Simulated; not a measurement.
## Single-point calculation of CsSmF₄

The run: single-point calculation of CsSmF₄ (P4/mmm, 6 atoms in the cell). Method and program: DFT PBE, scalar-relativistic, plane waves, PAW; 4f electrons in the core of a trivalent norm-conserving potential, no spin polarisation.

The structure was made by a generator, so it may or may not be a known phase. Figures and captions count atoms from 1; the log counts them from 0 in places.

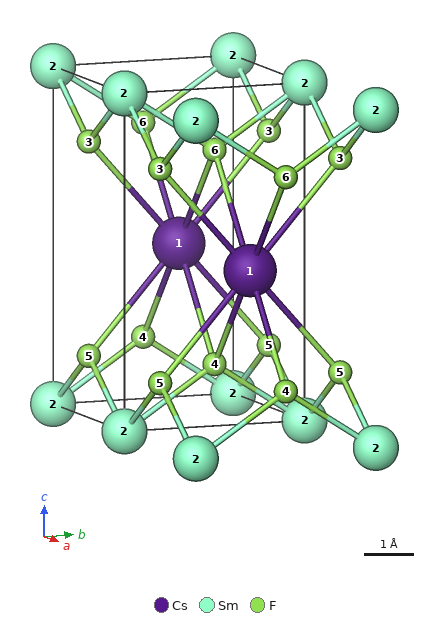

**Figure 1.** The structure (ball-and-stick view of the cell of the calculation, repeated 2 × 1 × 1, seen slightly off an axis; atoms are numbered from 1 in the order of the input). An atom can appear more than once, as a periodic image.

The input
```yaml
crystal:
  lattice:
    - [3.9969566332, 0.0, 0.0]
    - [0.0, 3.9969566332, 0.0]
    - [0.0, 0.0, 7.0557451304]
  atoms:
    - { symbol: Cs, position: [0.5, 0.5, 0.5] }
    - { symbol: Sm, position: [0.0, 0.0, 0.0] }
    - { symbol: F, position: [0.5, 0.0, 0.8171385513] }
    - { symbol: F, position: [0.0, 0.5, 0.1828614487] }
    - { symbol: F, position: [0.5, 0.0, 0.1828614487] }
    - { symbol: F, position: [0.0, 0.5, 0.8171385513] }
basis:
  ecutwfc: 690
kpoints:
  mp_grid: { grid: [6, 6, 4] }
hamiltonian:
  xc: pbe
  pseudopotentials:
    kind: paw
    paw: { Sm: "pseudopotentials/pbe/nc/lanthanide_3plus/Sm.nc.paw" }
scf:
  occupations: { method: gaussian, width: 0.02 }
output:
  forces: false
  stress: false
  eigenvalues: true
  eigenstates:
    kpoints:
      - [0.5, 0.5, 0.0]
      - [0.512722708, 0.5, 0.0]
      - [0.487277292, 0.5, 0.0]
      - [0.5, 0.512722708, 0.0]
      - [0.5, 0.487277292, 0.0]
      - [0.5, 0.5, 0.022459134]
      - [0.5, 0.5, -0.022459134]
      - [0.508996313, 0.508996313, 0.0]
      - [0.491003687, 0.491003687, 0.0]
      - [0.508996313, 0.5, 0.015881006]
      - [0.491003687, 0.5, -0.015881006]
      - [0.5, 0.508996313, 0.015881006]
      - [0.5, 0.491003687, -0.015881006]
      - [0.507345459, 0.507345459, 0.012966787]
      - [0.492654541, 0.492654541, -0.012966787]
      - [0.0, 0.0, 0.0]
      - [0.012722708, 0.0, 0.0]
      - [-0.012722708, 0.0, 0.0]
      - [0.0, 0.012722708, 0.0]
      - [0.0, -0.012722708, 0.0]
      - [0.0, 0.0, 0.022459134]
      - [0.0, 0.0, -0.022459134]
      - [0.008996313, 0.008996313, 0.0]
      - [-0.008996313, -0.008996313, 0.0]
      - [0.008996313, 0.0, 0.015881006]
      - [-0.008996313, 0.0, -0.015881006]
      - [0.0, 0.008996313, 0.015881006]
      - [0.0, -0.008996313, -0.015881006]
      - [0.007345459, 0.007345459, 0.012966787]
      - [-0.007345459, -0.007345459, -0.012966787]
    e_range: [-7.226904, 7.226904]
checkpoint:
  read: start.run
  write: ck
  compress: false
  write_wavefunctions: false
  write_every: 100000
```

Run on 1 thread of Intel Xeon @ 2.50GHz (Skylake/Cascade Lake), 189 GiB of memory available, shared host.

Launched with:
```bash
dft run input.yaml --threads 1 --pin off --max-ram 2560MiB --backend cpu --events-out ev --progress --plain --runs-dir out
```

What the program printed
```
Warning: checkpoint.read: basis.xc_grid differs: saved 2, current 1 (points along each axis for each point of the dense box; where the key is left out runs that use forces, runs that use the stress, dielectric runs by a finite field, finite-displacement phonons, runs of phonons.displacement_patterns under a GGA or a meta-GGA, phonons by method: dfpt, dielectric runs by the response, runs on support functions, runs on PAW files under a meta-GGA or a hybrid on one, runs at kind: all_electron or under a hybrid on a GGA, runs under a text's formulas of a gradient, and runs on PAW files that evaluate rPW86 or Becke's exchange or LYP's correlation can take a finer level, which can go by the root key accuracy; a number is taken as typed: the saved number, typed, holds this deck to the state's level, where the deck is accepted there); the SCF iterates at this deck's level from the saved density; a trajectory continued from that state goes on on another energy surface; basis.xc_grid: 2, typed and accepted, keeps it on the saved one
Sm: read from a norm-conserving record beside PAW files; such a site has no one-centre terms, and under a hybrid no exact exchange with its core (scaled_semilocal), whatever hamiltonian.pseudopotentials.frozen_core_exchange says
Engine: dft, x86_64-unknown-linux-gnu
Pseudopotentials: kind: paw
Pseudopotential: Cs, paw, valence charge 9, recommended cutoff 420 eV (normal), Cs.paw
Pseudopotential: Sm, nc, valence charge 11, recommended cutoff 680.284656 eV (normal), [file]
Pseudopotential: F, paw, valence charge 7, recommended cutoff 420 eV (normal), F.paw
Functional definition: PBE
  parameter kappa = 0.804
  parameter beta = 0.06672455060314922
  exchange = pbe_x(kappa = kappa, mu = beta*pi^2/3)
  correlation = pbe_c(beta = beta)
Crystal: 6 atoms, lattice volume = 112.720 Å³
Basis set: ecut = 690 eV, 4687 PW (Γ)
Bands: 30, of which v1, the nominal top of the filled ones, is band 24 counted from 1 (23 counted from 0)
Symmetry: 16 space group operations
Space group: P4/mmm (ITA 123), of the structure as read, at distance tolerance 4.8e-5 Å
k-points: 30 of 144
Non-local potential: Cs, projectors of the file, l = 0: 3, l = 1: 2, l = 2: 2, l = 3: 2
Non-local potential: Sm, projectors of the file, l = 0: 2, l = 1: 2, l = 2: 2, l = 3: 1
Non-local potential: F, projectors of the file, l = 0: 2, l = 1: 2, l = 2: 1
PAW form: soft (Blöchl's): semilocal exchange-correlation on the pseudo side does not see the compensation charge
PAW one-centre angular grid: Cs, 194 points (default); XC on 64 Gauss nodes
PAW one-centre angular grid: F, 110 points (default); XC on 64 Gauss nodes
Initial density: read from a saved state, or passed on in memory by an earlier SCF of this step, an earlier step, the calling program or the single point that the run made first
Initial wavefunctions: pseudopotential atomic-orbital guess
Functional: x = pbe(κ = 0.804, μ = 0.2195149727645171), c = pbe(β = 0.06672455060314922)
iter 1 solved again at ethr=1.99e-7 eV; its pass at ethr=3.10e-3 eV (dr2=9.55e-5 eV) is discarded
SCF iter   1: F=—  HF=-10005.141725 eV  |F-HF|=—  |Δ(HF+E_count)|=         —  Δρ=9.44e-6  dr2=8.91e-8  ethr=1.99e-7  ⟨swp⟩=4.0  Hψ=7238  notcnv=0
preconditioner: auto → Resta (q_TF=auto, 2.366 Å⁻¹)  ε∞=3.2  [insulator: Δε(μ)=5.727 eV  Ē_g=15.920 eV  σ=0.020 eV  W_gap=1.00  n_scr=20 (ndim 8)  ℏωp=23.7 eV  f_vac=0.122  D(μ)=0.00/eV (n_scr^D=0)  ε∞_Penn≈3.2]
SCF iter   2: F=-10005.141725 eV  HF=-10005.141725 eV  |F-HF|=3.45e-8  |Δ(HF+E_count)|=   6.45e-8  Δρ=3.95e-6  dr2=2.52e-8  ethr=1.86e-10  ⟨swp⟩=6.6  Hψ=3776  notcnv=0
SCF 1 converged in 2 iterations: F = -10005.141725 eV  dr2 = 2.52e-8
  greatest PAW one-centre occupation: 0.928 electrons in one spin orbital (limit 2), on the F atom at site 4 (counted from 0), in its partial waves of l = 0
NSCF: frozen V_eff on 30 k-points
SCF converged after 2 iterations
Free energy (F): -10005.141725 eV
Harris-Foulkes:  -10005.141725 eV  (|F-HF|=3.45e-8)
Internal energy: -10005.141725 eV  (E = F + TS)
E sigma→0 (E₀):  -10005.141725 eV
Fermi energy:    6.404682 eV
--- Per-component energies (eV) ---
  E_band       = -259.834280
  E_kinetic    = 1227.553708
  E_local      = -3715.772049  (includes V_loc(G=0)·N_el)
  E_nonlocal   = 357.642540
  E_hartree    = 1440.791291
  E_xc         = -767.916038
  E_vxc        = -725.793997  (∫ρ·V_xc dr)
  E_paw        = -5868.957398  (= ΣΔE_a)
  E_vpaw       = -285.041113  (= ΣTr[D̂ρ^β])
  E_aug_tail   = 0.000751  (compensation charges beyond the density's cutoff)
  E_ewald      = -2678.484529
  E_smearing   = -0.000000  (= −TS)
  E_closure    = -0.000000  (closes the sum)
  Σ components = -10005.141725   (vs F -10005.141725, Δ=0.00e0)
--- Band table (eV; the first three rows and the last of 30) ---
  k-point 0: bands = ["-34.0037", "-16.8453", "-16.5276", "-16.1777", "-15.8764", "-14.3682", "-13.3298", "-13.3298", "-12.5912", "-1.2116", "-0.9843", "-0.9843", "0.9606", "0.9606", "0.9948", "1.2832", "2.1578", "2.1578", "3.0323", "3.0451", "3.0451", "3.0622", "3.0622", "3.1582", "9.2681", "10.7768", "11.2199", "11.3315", "11.6403", "13.8164"]
  k-point 1: bands = ["-34.0037", "-16.8655", "-16.5001", "-16.1771", "-15.8770", "-14.3836", "-13.3297", "-13.3297", "-12.5813", "-1.2883", "-0.9960", "-0.9960", "1.0248", "1.0248", "1.2423", "1.3111", "2.0712", "2.0712", "2.9302", "2.9843", "3.0255", "3.0255", "3.1162", "3.1162", "9.4513", "10.7647", "11.3343", "11.3697", "11.6810", "13.6510"]
  k-point 2: bands = ["-34.0037", "-16.8831", "-16.4751", "-16.1765", "-15.8777", "-14.3989", "-13.3297", "-13.3297", "-12.5716", "-1.3572", "-1.0075", "-1.0075", "1.0979", "1.0979", "1.3403", "1.5598", "1.9788", "1.9788", "2.6269", "2.9350", "3.0210", "3.0210", "3.1515", "3.1515", "9.6800", "10.6294", "11.3370", "11.5424", "11.9121", "13.4632"]
  k-point 29: bands = ["-33.9691", "-16.9546", "-16.9546", "-16.1403", "-16.1403", "-14.2534", "-13.4836", "-12.4773", "-12.4773", "-1.8425", "-1.8425", "-1.3458", "0.8599", "1.6933", "1.7358", "1.9222", "1.9222", "1.9390", "2.1494", "2.8336", "2.9906", "2.9906", "3.3741", "3.5381", "9.7030", "10.8410", "10.9544", "12.1478", "12.1478", "13.5795"]
```

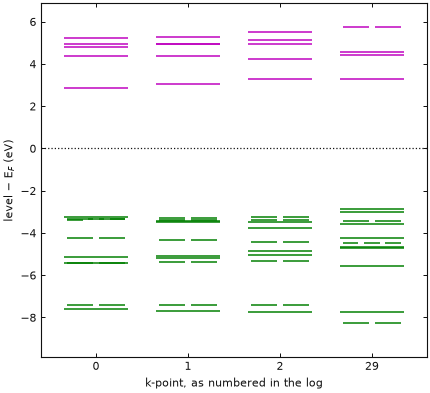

**Figure 2.** Kohn–Sham levels near the Fermi level (dotted) at the few k-points that the log prints; levels within 0.02 eV of each other stand side by side. Among these points the highest filled and lowest empty levels are 5.73 eV apart, which is the gap on the mesh.

Summary

```json
{"quantity": "outcome", "value": "converged"}
{"quantity": "space group (tolerance 0.01 Å)", "value": "P4/mmm (123)"}
{"quantity": "electrons treated", "value": "48"}
{"quantity": "free energy", "value": "−10005.1417 eV"}
{"quantity": "Fermi energy", "value": "6.405 eV"}
{"quantity": "gap on the k-point mesh", "value": "5.73 eV"}
{"quantity": "wall time", "value": "28 s"}
{"quantity": "peak memory", "value": "0.47 GiB"}
```
